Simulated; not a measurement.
# NaI: band gap under pressure

NaI in the tetragonal space group I4₁/amd, with a = 4.301 Å and c = 14.455 Å. The cell was relaxed at a row of set volumes; bands by the unnamed code with LDA.

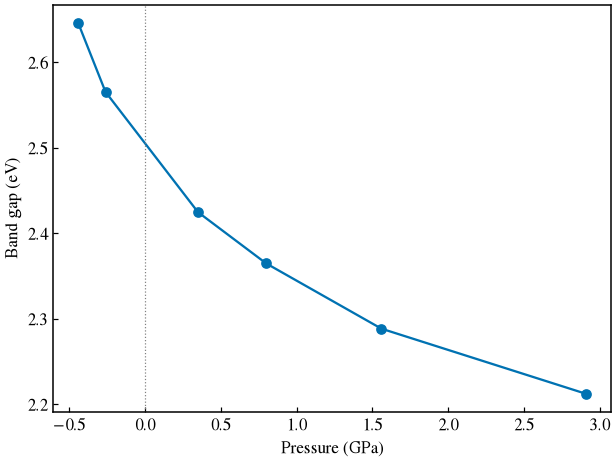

Near zero pressure the gap narrows by about 230 meV/GPa. At 2.9 GPa it has come to 2.21 eV. The curve flattens towards high pressure. Negative pressure stands for a crystal that is stretched. The gap itself is probably too small, as LDA gaps mostly are. Spin–orbit coupling is left out. This is not the usual form of NaI, which has the space group Fm3̄m.

Unless a measurement is named, the values are calculated.

Measured cost of this study's runs, whether or not they are used above (unnamed code, LDA, NaI, 4 atoms, cutoff 420 eV), all on 4 threads of Arm Neoverse V2, shared host:

| run | k-mesh | dense mesh | runs | wall time |
| --- | --- | --- | --- | --- |
| SCF | 6×6×6 | – | 1 | 1.8 s |
| cell relaxation | 8×8×8 | – | 1 | 24 s |
| cell relaxation | 10×10×10 | – | 8 | 11 to 22 s each |
| SCF, dense-mesh levels and bands, from a saved state | 10×10×10 | 14×14×14 | 6 | 14 to 17 s each |
| SCF and states at listed k-points, from a saved state | 10×10×10 | – | 17 | 5 to 10 s each |
